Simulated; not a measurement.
Run report: Ta3Si, geometry relaxation

- system: Ta3Si (slab, 4 atoms in the cell)
- method: DFT PBE, scalar-relativistic, plane waves, PAW, PAW set soft_1, no spin polarisation

The structure derives from an entry of the Crystallography Open Database. The input holds or restrains some coordinates. Forces given for the steps count only the free coordinates. Figures and captions count atoms from 1; the log counts them from 0 in places.

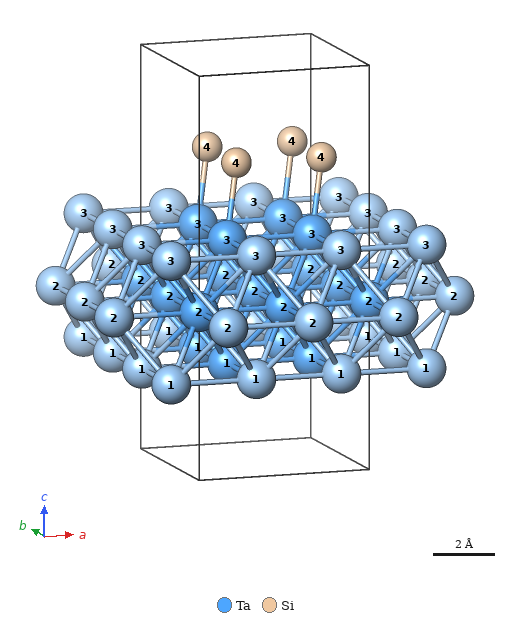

The structure as given in the input (ball-and-stick view of the 2 × 2 repeat of the cell, with the vacuum cut short, seen slightly off an axis; neighbours outside the cell are drawn fainter; atoms are numbered from 1 in the order of the input). An atom can appear more than once, as a periodic image.

**Summary**

- outcome: converged under the restraints of the input
- electrons treated: 43
- free energy: −30431.8240 eV
- work function, top face: 5.23 eV
- work function, bottom face: 4.67 eV
- Fermi energy: 3.862 eV
- gap on the k-point mesh: none (metallic)
- final volume: 175.45 Å³
- work function (upper face): 5.23 eV
- largest force (length of the vector) at the end, held atoms and coordinates included: 0.696 eV/Å
- hardware: 1 thread of Intel Xeon (Granite Rapids), 32 GiB of memory available, shared host
- wall time: 18 s
- peak memory: 0.46 GiB

**Remarks**

Warnings of the run: the density in the vacuum is higher than it should be, so vacuum levels may be off. Spin–orbit coupling is left out, which matters for Ta.

**Input file**
```yaml
crystal:
  lattice:
    - [2.9861803524, 0.0, 0.0]
    - [0.0, 2.9861803524, 0.0]
    - [0.0, 0.0, 19.6753827427]
  atoms:
    - { symbol: Ta, position: [0.5, 0.5, 0.20329973] }
    - { symbol: Ta, position: [0.0, 0.0, 0.3094166864] }
    - { symbol: Ta, position: [0.5, 0.5, 0.4155132761] }
    - { symbol: Si, position: [0.6666666667, 0.6666666667, 0.5415961877] }
basis:
  ecutwfc: 420
kpoints:
  mp_grid: { grid: [9, 9, 1] }
hamiltonian:
  xc: pbe
  pseudopotentials: { kind: paw, paw: { folder: soft_1 } }
scf:
  occupations: { method: gaussian, width: 0.1 }
output:
  forces: true
  eigenvalues: true
relax:
  adjacent_minimum: "off"
  f_tol: 0.025
  max_steps: 16
  constraints: [{ sites: [0, 1, 2] }, { sites: [3], fix: xy }]
efield:
  axis: 3
  dipole_correction: true
  ramp_width: 0.04
```

Run as:
```bash
dft run input.yaml --threads 1 --pin off --max-ram 3072MiB --backend cpu --events-out ev --progress --plain --runs-dir out
```

**The program's output**
```
Engine: dft, x86_64-unknown-linux-gnu
Pseudopotentials: kind: paw
Pseudopotential: Ta, paw, valence charge 13, recommended cutoff 420 eV (normal), [file]
Pseudopotential: Si, paw, valence charge 4, recommended cutoff 420 eV (normal), [file]
Functional definition: PBE
  parameter kappa = 0.804
  parameter beta = 0.06672455060314922
  exchange = pbe_x(kappa = kappa, mu = beta*pi^2/3)
  correlation = pbe_c(beta = beta)
Crystal: 4 atoms, lattice volume = 175.451 Å³
Basis set: ecut = 420 eV, 3317 PW (Γ), exchange–correlation on 40×40×270 points (8 copies of the dense FFT grid, shifted against one another)
Bands: 26, of which v1, the nominal top of the filled ones, is band 22 counted from 1 (21 counted from 0)
Symmetry: 2 space group operations
Space group: Cm (ITA 8), of the structure as read, at distance tolerance 5.6e-5 Å
k-points: 25 of 81 (time reversal used)
Non-local potential: Ta, projectors of the file, l = 0: 3, l = 1: 2, l = 2: 2, l = 3: 1
Non-local potential: Si, projectors of the file, l = 0: 2, l = 1: 2, l = 2: 1
PAW form: soft (Blöchl's): semilocal exchange-correlation on the pseudo side does not see the compensation charge
PAW one-centre angular grid: Ta, 590 points (default); XC on 64 Gauss nodes
PAW one-centre angular grid: Si, 110 points (default); XC on 64 Gauss nodes
Initial density: superposition of atomic densities (neutral atoms: chi_scale 0, normalization atom)
Initial wavefunctions: pseudopotential atomic-orbital guess
Functional: x = pbe(κ = 0.804, μ = 0.2195149727645171), c = pbe(β = 0.06672455060314922)
SCF iter   1: F=—  HF=-30433.739944 eV  |F-HF|=—  |Δ(HF+E_count)|=         —  Δρ=3.85e-2  dr2=2.95e1  ethr=3.10e-3  p=0.000 e·Å  D=1.14e-6 V/Å  ΔV_dip=-0.00 eV  dr2_dipole=9.76e-1  V_vac-E_F(+/−)=6.76/6.76 eV  ⟨swp⟩=8.1  Hψ=3292  notcnv=0
efield: sawtooth ramp at fractional position 0.8524 (placed from the atoms, in the widest stretch of the axis that holds none; the zero of the levels goes with the place), width 0.0400; the density the first Hamiltonian is built on has a dipole p = 0.000 e·Å; the dipole correction subtracts the counter field D = 1.14e-6 V/Å, which shifts the + side's vacuum level by -0.00 eV against the − side's; the planar-averaged density in the ramp window peaks in size at 6.2e-6 e/Å³
preconditioner: auto → LDOS  [metal: Δε(μ)=0.045 eV  Ē_g=3.973 eV  σ=0.100 eV  W_gap=0.25  n_scr=24 (ndim 8)  ℏωp=12.2 eV  f_vac=0.453  D(μ)=5.88/eV (n_scr^D=50)  β→1.0]
SCF iter   2: F=—  HF=-30432.018522 eV  |F-HF|=—  |Δ(HF+E_count)|=    1.72e0  Δρ=1.94e-2  dr2=3.09e0  ethr=3.10e-3  p=-0.084 e·Å  D=-8.63e-2 V/Å  ΔV_dip=1.70 eV  dr2_dipole=1.04e0  V_vac-E_F(+/−)=5.43/3.74 eV  ⟨swp⟩=3.9  Hψ=1595  notcnv=0
SCF iter   3: F=—  HF=-30431.842391 eV  |F-HF|=—  |Δ(HF+E_count)|=   1.76e-1  Δρ=5.72e-3  dr2=1.96e-1  ethr=3.10e-3  p=-0.028 e·Å  D=-2.87e-2 V/Å  ΔV_dip=0.56 eV  dr2_dipole=2.65e-2  V_vac-E_F(+/−)=5.48/4.91 eV  ⟨swp⟩=3.1  Hψ=1417  notcnv=0  defer=2
SCF iter   4: F=—  HF=-30431.825158 eV  |F-HF|=—  |Δ(HF+E_count)|=   1.72e-2  Δρ=2.34e-3  dr2=4.30e-2  ethr=4.55e-4  p=-0.036 e·Å  D=-3.73e-2 V/Å  ΔV_dip=0.73 eV  dr2_dipole=2.44e-2  V_vac-E_F(+/−)=5.32/4.59 eV  ⟨swp⟩=2.0  Hψ=1222  notcnv=0  defer=2
SCF iter   5: F=—  HF=-30431.822379 eV  |F-HF|=—  |Δ(HF+E_count)|=   2.78e-3  Δρ=8.65e-4  dr2=2.35e-3  ethr=1.00e-4  p=-0.030 e·Å  D=-3.09e-2 V/Å  ΔV_dip=0.61 eV  dr2_dipole=1.02e-3  V_vac-E_F(+/−)=5.26/4.65 eV  ⟨swp⟩=2.0  Hψ=856  notcnv=0  defer=2
SCF iter   6: F=—  HF=-30431.822398 eV  |F-HF|=—  |Δ(HF+E_count)|=   1.90e-5  Δρ=2.18e-4  dr2=8.16e-5  ethr=5.47e-6  p=-0.028 e·Å  D=-2.91e-2 V/Å  ΔV_dip=0.57 eV  dr2_dipole=3.49e-5  V_vac-E_F(+/−)=5.24/4.66 eV  ⟨swp⟩=2.0  Hψ=885  notcnv=0  defer=2
SCF iter   7: F=-30431.822431 eV  HF=-30431.822427 eV  |F-HF|=3.48e-6  |Δ(HF+E_count)|=   2.92e-5  Δρ=7.55e-5  dr2=8.91e-6  ethr=3.63e-8  p=-0.027 e·Å  D=-2.82e-2 V/Å  ΔV_dip=0.55 eV  dr2_dipole=2.02e-8  V_vac-E_F(+/−)=5.23/4.67 eV  ⟨swp⟩=11.8  Hψ=3682  notcnv=0
WARN: efield: at this solve's end the planar-averaged density reaches 1.73e-5 e/Å³ inside the ramp window [0.8016, 0.9433] (bound 1e-5 e/Å³); the window's nearer edge stands 5.12 Å from this solve's nearest atom along the axis. Its work functions, free energy, forces, stress, dipole, levels and responses can be off, and this figure does not tell by how much. A short vacuum, a low `basis.ecutwfc` or `basis.ecutrho_ratio` and negative occupations (`scf.occupations.method`) can put density there. See the manual's quickstart, § The vacuum guard
SCF 1 converged in 7 iterations: F = -30431.822431 eV  dr2 = 8.91e-6
  greatest PAW one-centre occupation: 0.999 electrons in one spin orbital (limit 2), on the Ta atom at site 1 (counted from 0), in its partial waves of l = 0
relax step   1: F+E_penalty+E_count = -30431.82243096 eV  Δ(F+E_penalty+E_count) = +0.000e0 eV  max|allowed force component| = 1.363e-1 eV/Å  Δτ_max = 0.0000 Å  (7 SCF iters, dr2 threshold 1.56e-5 eV, accepted)
Initial density: handed on by an earlier stage of this run
Initial wavefunctions: those handed on with the density
iter 1 solved again at ethr=6.43e-5 eV; its pass at ethr=3.10e-3 eV (dr2=2.76e-2 eV) is discarded
SCF iter   1: F=—  HF=-30431.825183 eV  |F-HF|=—  |Δ(HF+E_count)|=         —  Δρ=1.26e-3  dr2=2.85e-2  ethr=6.43e-5  p=-0.027 e·Å  D=-2.82e-2 V/Å  ΔV_dip=0.55 eV  dr2_dipole=8.74e-3  V_vac-E_F(+/−)=5.24/4.69 eV  ⟨swp⟩=1.1  Hψ=1961  notcnv=0  defer=2
efield: sawtooth ramp at fractional position 0.8524 (handed on by an earlier solve), width 0.0400; the density the first Hamiltonian is built on has a dipole p = -0.027 e·Å; the dipole correction subtracts the counter field D = -2.82e-2 V/Å, which shifts the + side's vacuum level by +0.55 eV against the − side's; the planar-averaged density in the ramp window peaks in size at 1.8e-5 e/Å³
preconditioner: auto → LDOS  [metal: Δε(μ)=0.058 eV  Ē_g=3.652 eV  σ=0.100 eV  W_gap=0.31  n_scr=24 (ndim 8)  ℏωp=12.2 eV  f_vac=0.459  D(μ)=5.02/eV (n_scr^D=34)  β→1.0]
SCF iter   2: F=—  HF=-30431.823968 eV  |F-HF|=—  |Δ(HF+E_count)|=   1.22e-3  Δρ=5.69e-4  dr2=1.34e-3  ethr=6.43e-5  p=-0.028 e·Å  D=-2.86e-2 V/Å  ΔV_dip=0.56 eV  dr2_dipole=2.28e-4  V_vac-E_F(+/−)=5.23/4.67 eV  ⟨swp⟩=2.0  Hψ=738  notcnv=0  defer=2
SCF iter   3: F=—  HF=-30431.823884 eV  |F-HF|=—  |Δ(HF+E_count)|=   8.49e-5  Δρ=3.36e-4  dr2=1.03e-3  ethr=3.11e-6  p=-0.028 e·Å  D=-2.88e-2 V/Å  ΔV_dip=0.57 eV  dr2_dipole=1.30e-4  V_vac-E_F(+/−)=5.24/4.67 eV  ⟨swp⟩=3.0  Hψ=1178  notcnv=0  defer=2
SCF iter   4: F=—  HF=-30431.823811 eV  |F-HF|=—  |Δ(HF+E_count)|=   7.26e-5  Δρ=5.66e-5  dr2=1.29e-5  ethr=2.39e-6  p=-0.028 e·Å  D=-2.88e-2 V/Å  ΔV_dip=0.57 eV  dr2_dipole=1.11e-6  V_vac-E_F(+/−)=5.24/4.67 eV  ⟨swp⟩=2.1  Hψ=899  notcnv=0  defer=2
SCF iter   5: F=-30431.823814 eV  HF=-30431.823814 eV  |F-HF|=3.16e-7  |Δ(HF+E_count)|=   3.38e-6  Δρ=1.87e-5  dr2=8.70e-7  ethr=2.70e-9  p=-0.028 e·Å  D=-2.87e-2 V/Å  ΔV_dip=0.56 eV  dr2_dipole=1.93e-7  V_vac-E_F(+/−)=5.24/4.67 eV  ⟨swp⟩=9.8  Hψ=3633  notcnv=0
WARN: efield: at this solve's end the planar-averaged density reaches 1.72e-5 e/Å³ inside the ramp window [0.8016, 0.9433] (bound 1e-5 e/Å³); the window's nearer edge stands 5.12 Å from this solve's nearest atom along the axis. Its work functions, free energy, forces, stress, dipole, levels and responses can be off, and this figure does not tell by how much. A short vacuum, a low `basis.ecutwfc` or `basis.ecutrho_ratio` and negative occupations (`scf.occupations.method`) can put density there. See the manual's quickstart, § The vacuum guard
SCF 2 converged in 5 iterations: F = -30431.823814 eV  dr2 = 8.70e-7
relax step   2: F+E_penalty+E_count = -30431.82381404 eV  Δ(F+E_penalty+E_count) = -1.383e-3 eV  max|allowed force component| = 5.216e-2 eV/Å  Δτ_max = 0.0315 Å  (5 SCF iters, dr2 threshold 1.16e-6 eV, accepted)
SCF iter   1: F=—  HF=-30431.824061 eV  |F-HF|=—  |Δ(HF+E_count)|=         —  Δρ=3.34e-4  dr2=1.96e-3  ethr=4.67e-5  p=-0.028 e·Å  D=-2.87e-2 V/Å  ΔV_dip=0.56 eV  dr2_dipole=5.98e-4  V_vac-E_F(+/−)=5.23/4.67 eV  ⟨swp⟩=1.2  Hψ=1056  notcnv=0
efield: sawtooth ramp at fractional position 0.8524 (handed on by an earlier solve), width 0.0400; the density the first Hamiltonian is built on has a dipole p = -0.028 e·Å; the dipole correction subtracts the counter field D = -2.87e-2 V/Å, which shifts the + side's vacuum level by +0.56 eV against the − side's; the planar-averaged density in the ramp window peaks in size at 1.7e-5 e/Å³
preconditioner: auto → LDOS  [metal: Δε(μ)=0.050 eV  Ē_g=3.647 eV  σ=0.100 eV  W_gap=0.27  n_scr=24 (ndim 8)  ℏωp=12.2 eV  f_vac=0.458  D(μ)=4.87/eV (n_scr^D=34)  β→1.0]
SCF iter   2: F=—  HF=-30431.823987 eV  |F-HF|=—  |Δ(HF+E_count)|=   7.42e-5  Δρ=1.44e-4  dr2=7.62e-5  ethr=4.56e-6  p=-0.028 e·Å  D=-2.84e-2 V/Å  ΔV_dip=0.56 eV  dr2_dipole=1.05e-5  V_vac-E_F(+/−)=5.23/4.67 eV  ⟨swp⟩=1.4  Hψ=861  notcnv=0
SCF iter   3: F=—  HF=-30431.824038 eV  |F-HF|=—  |Δ(HF+E_count)|=   5.14e-5  Δρ=8.01e-5  dr2=5.10e-5  ethr=1.77e-7  p=-0.028 e·Å  D=-2.84e-2 V/Å  ΔV_dip=0.56 eV  dr2_dipole=6.20e-6  V_vac-E_F(+/−)=5.23/4.67 eV  ⟨swp⟩=3.0  Hψ=1217  notcnv=0
SCF iter   4: F=—  HF=-30431.824032 eV  |F-HF|=—  |Δ(HF+E_count)|=   6.59e-6  Δρ=1.31e-5  dr2=5.96e-7  ethr=1.19e-7  p=-0.028 e·Å  D=-2.84e-2 V/Å  ΔV_dip=0.56 eV  dr2_dipole=7.82e-8  V_vac-E_F(+/−)=5.23/4.67 eV  ⟨swp⟩=2.0  Hψ=880  notcnv=0
SCF iter   5: F=-30431.824032 eV  HF=-30431.824032 eV  |F-HF|=5.01e-8  |Δ(HF+E_count)|=   3.67e-7  Δρ=5.06e-6  dr2=6.57e-8  ethr=2.33e-10  p=-0.028 e·Å  D=-2.84e-2 V/Å  ΔV_dip=0.56 eV  dr2_dipole=2.16e-8  V_vac-E_F(+/−)=5.23/4.67 eV  ⟨swp⟩=8.1  Hψ=3227  notcnv=0
WARN: efield: at this solve's end the planar-averaged density reaches 1.73e-5 e/Å³ inside the ramp window [0.8016, 0.9433] (bound 1e-5 e/Å³); the window's nearer edge stands 5.12 Å from this solve's nearest atom along the axis. Its work functions, free energy, forces, stress, dipole, levels and responses can be off, and this figure does not tell by how much. A short vacuum, a low `basis.ecutwfc` or `basis.ecutrho_ratio` and negative occupations (`scf.occupations.method`) can put density there. See the manual's quickstart, § The vacuum guard
SCF 3 converged in 5 iterations: F = -30431.824032 eV  dr2 = 6.57e-8
relax step   3: F+E_penalty+E_count = -30431.82403197 eV  Δ(F+E_penalty+E_count) = -2.179e-4 eV  max|allowed force component| = 2.219e-5 eV/Å  Δτ_max = 0.0084 Å  (5 SCF iters, accepted)
```

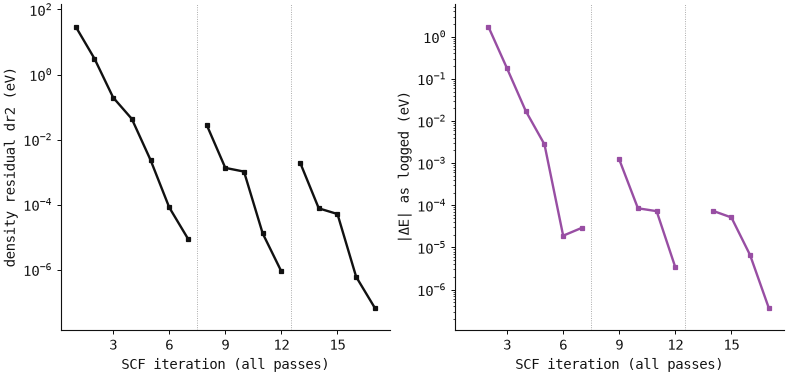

Convergence of the self-consistent field: density residual dr2 and size of the energy change against the SCF iteration. The dotted lines part the SCF passes of the relaxation: geometry steps, rejected trials and re-solves on a re-selected basis. The passes take 7, 5 and 5 iterations.

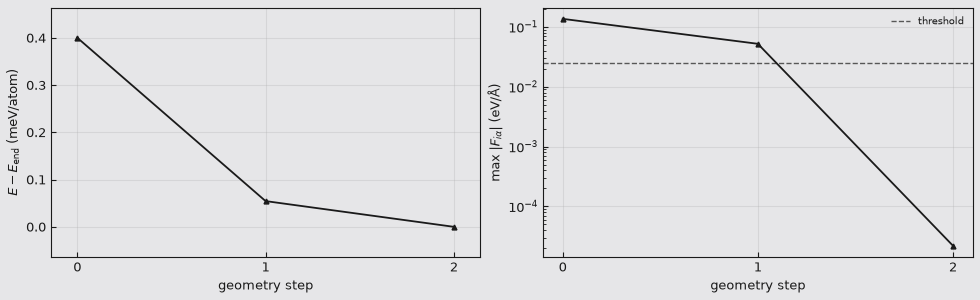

Progress of the restrained relaxation, step by step (the first geometry is step 0 here and step 1 in the log).

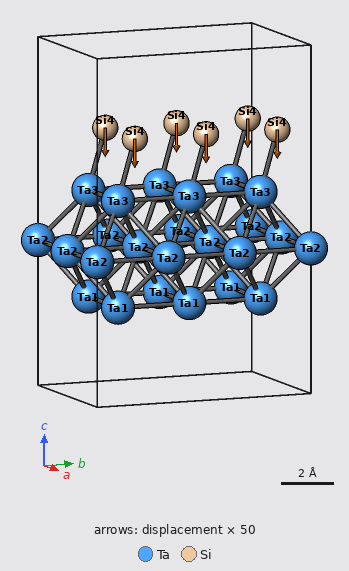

The starting structure with the displacements as orange arrows, magnified 50 times (ball-and-stick view of the 2 × 3 repeat of the cell, with the vacuum cut short, seen slightly off an axis). Si4 moves most: 0.023 Å. Ta stays in place. The cell doesn't change. Distances before and after: Ta3–Si4 2.579 → 2.556 Å. After 2 geometry steps the energy has fallen by 0.4 meV per atom. Largest force component: 0.14 eV/Å at the start, under 0.0001 eV/Å at the end. (Atoms are counted from 1 in the order of the input.)

```
SCF converged after 5 iterations
Free energy (F): -30431.824032 eV
Harris-Foulkes:  -30431.824032 eV  (|F-HF|=5.01e-8)
Internal energy: -30431.799499 eV  (E = F + TS)
E sigma→0 (E₀):  -30431.811766 eV
Entropy (-TS):   -0.024533 eV (-6.133 meV/atom)
Fermi energy:    3.861841 eV
Dipole field:    D = -0.028214 V/Å  (p = -0.027356 e·Å, saw-weighted, corrected)
Work function:   Φ+ = 5.2284 eV   Φ− = 4.6732 eV
Levels:          The Fermi level and band energies are counted from a zero that moves with the ramp; work functions are not
Vacuum region:   at the solve's end the planar-averaged density reaches 1.73e-5 e/Å³ inside the ramp window [0.8016, 0.9433] (bound 1e-5 e/Å³)
--- Per-component energies (eV) ---
  E_band       = -908.129299
  E_kinetic    = 1206.034500
  E_local      = -26195.909195  (includes V_loc(G=0)·N_el)
  E_nonlocal   = -11.068824
  E_hartree    = 12570.937703
  E_xc         = -1012.879144
  E_vxc        = -738.764477  (∫ρ·V_xc dr)
  E_paw        = -25424.009793  (= ΣΔE_a)
  E_vpaw       = -309.300371  (= ΣTr[D̂ρ^β])
  E_aug_tail   = 0.000318  (compensation charges beyond the density's cutoff)
  E_efield     = 0.000386  (sawtooth field / dipole correction)
  E_vefield    = -0.991007  (∫n·V_field dr)
  E_ewald      = 8435.094550
  E_smearing   = -0.024533  (= −TS)
  E_closure    = -0.000000  (closes the sum)
  Σ components = -30431.824032   (vs F -30431.824032, Δ=0.00e0)
--- Forces (eV/Å), atoms counted from 1 ---
  atom   1  Ta    -0.04057580    -0.04057580     0.25915081
  atom   2  Ta     0.02253191     0.02253191    -0.54864424
  atom   3  Ta    -0.44768811    -0.44768811     0.28938156
  atom   4  Si     0.46570813     0.46570813    -0.00002219
  max |Σ_I F_I| component: 1.34e-4 eV/Å
--- Band table (eV; the first three rows and the last of 25) ---
  k-point 0: bands = ["-64.1695", "-63.9402", "-63.8603", "-30.8751", "-30.5405", "-30.3799", "-30.3760", "-30.1917", "-30.1865", "-30.1081", "-30.0077", "-30.0066", "-5.1428", "-3.3654", "-1.2858", "-0.4476", "0.7258", "1.9865", "2.0783", "3.4492", "3.5764", "4.6456", "4.6496", "5.4757", "6.0806", "6.2474"]
  k-point 1: bands = ["-64.1657", "-63.9358", "-63.8584", "-30.8602", "-30.5753", "-30.4125", "-30.3673", "-30.2738", "-30.1819", "-30.0959", "-30.0545", "-30.0081", "-4.9473", "-3.0786", "-1.0309", "-0.1777", "0.9356", "2.1175", "2.1799", "3.4432", "3.6484", "4.5017", "4.7122", "4.9638", "5.5065", "5.9773"]
  k-point 2: bands = ["-64.1561", "-63.9244", "-63.8537", "-30.8345", "-30.6926", "-30.4981", "-30.4095", "-30.3399", "-30.1914", "-30.1618", "-30.0794", "-30.0125", "-4.3899", "-2.3070", "-0.4792", "0.3888", "1.5252", "2.3746", "2.5838", "3.2501", "3.6335", "4.0720", "4.2981", "4.8112", "5.3083", "5.3641"]
  k-point 24: bands = ["-64.1104", "-63.8733", "-63.8192", "-30.8933", "-30.8897", "-30.6741", "-30.6554", "-30.5955", "-30.4139", "-30.3999", "-30.2912", "-30.2684", "-0.5600", "0.1830", "0.3223", "0.9836", "1.1317", "1.3180", "2.3483", "2.6309", "3.3988", "3.7159", "5.0019", "5.9994", "6.4458", "6.7249"]
--- Relaxed structure (3 steps of the walk, 3 accepted, 0 SCFs on fresh bases) ---
  F+E_penalty+E_count = -30431.82403197 eV   max|allowed force component| = 2.219e-5 eV/Å
  atoms:
    - { symbol: Ta, position: [0.5, 0.5, 0.20329973] }
    - { symbol: Ta, position: [0.0, 0.0, 0.3094166864] }
    - { symbol: Ta, position: [0.5, 0.5, 0.4155132761] }
    - { symbol: Si, position: [0.6666666667, 0.6666666667, 0.5404188548794395] }
```

**Trajectory as extended XYZ (Å, eV, eV/Å), 3 frames, from step=1 to step=3**
```
4
Lattice="2.9862 0.0000 0.0000 0.0000 2.9862 0.0000 0.0000 0.0000 19.6754" Properties=species:S:1:pos:R:3:forces:R:3 step=1 energy=-30431.82243
Ta    1.4931    1.4931    4.0000   -0.0413  -0.0413   0.2572
Ta    0.0000    0.0000    6.0879    0.0224   0.0224  -0.5416
Ta    1.4931    1.4931    8.1754   -0.4126  -0.4126   0.4218
Si    1.9908    1.9908   10.6561    0.4315   0.4315  -0.1363
4
Lattice="2.9862 0.0000 0.0000 0.0000 2.9862 0.0000 0.0000 0.0000 19.6754" Properties=species:S:1:pos:R:3:forces:R:3 step=2 energy=-30431.82381
Ta    1.4931    1.4931    4.0000   -0.0403  -0.0403   0.2606
Ta    0.0000    0.0000    6.0879    0.0226   0.0226  -0.5515
Ta    1.4931    1.4931    8.1754   -0.4610  -0.4610   0.2392
Si    1.9908    1.9908   10.6246    0.4788   0.4788   0.0522
4
Lattice="2.9862 0.0000 0.0000 0.0000 2.9862 0.0000 0.0000 0.0000 19.6754" Properties=species:S:1:pos:R:3:forces:R:3 step=3 energy=-30431.82403
Ta    1.4931    1.4931    4.0000   -0.0406  -0.0406   0.2592
Ta    0.0000    0.0000    6.0879    0.0225   0.0225  -0.5486
Ta    1.4931    1.4931    8.1754   -0.4477  -0.4477   0.2894
Si    1.9908    1.9908   10.6329    0.4657   0.4657   0.0000
```

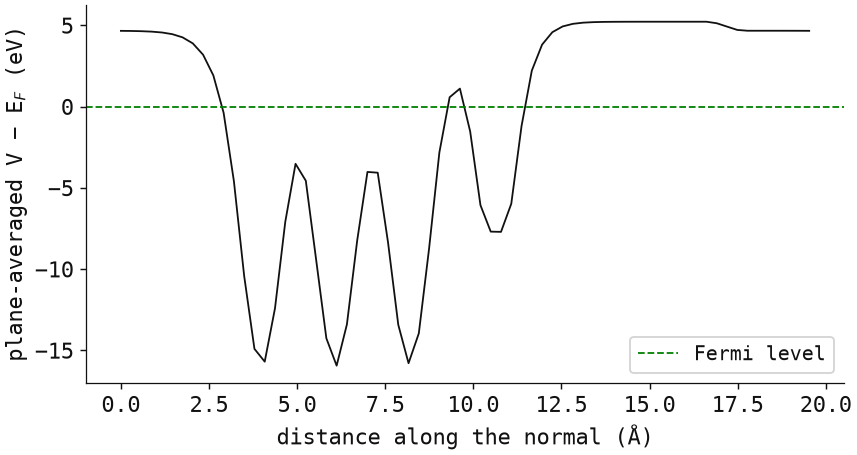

Plane average of the electrostatic potential energy of an electron across the cell, from the Fermi level. The vacuum level lies 5.23 eV above the Fermi level on the upper side and 4.67 eV on the lower.
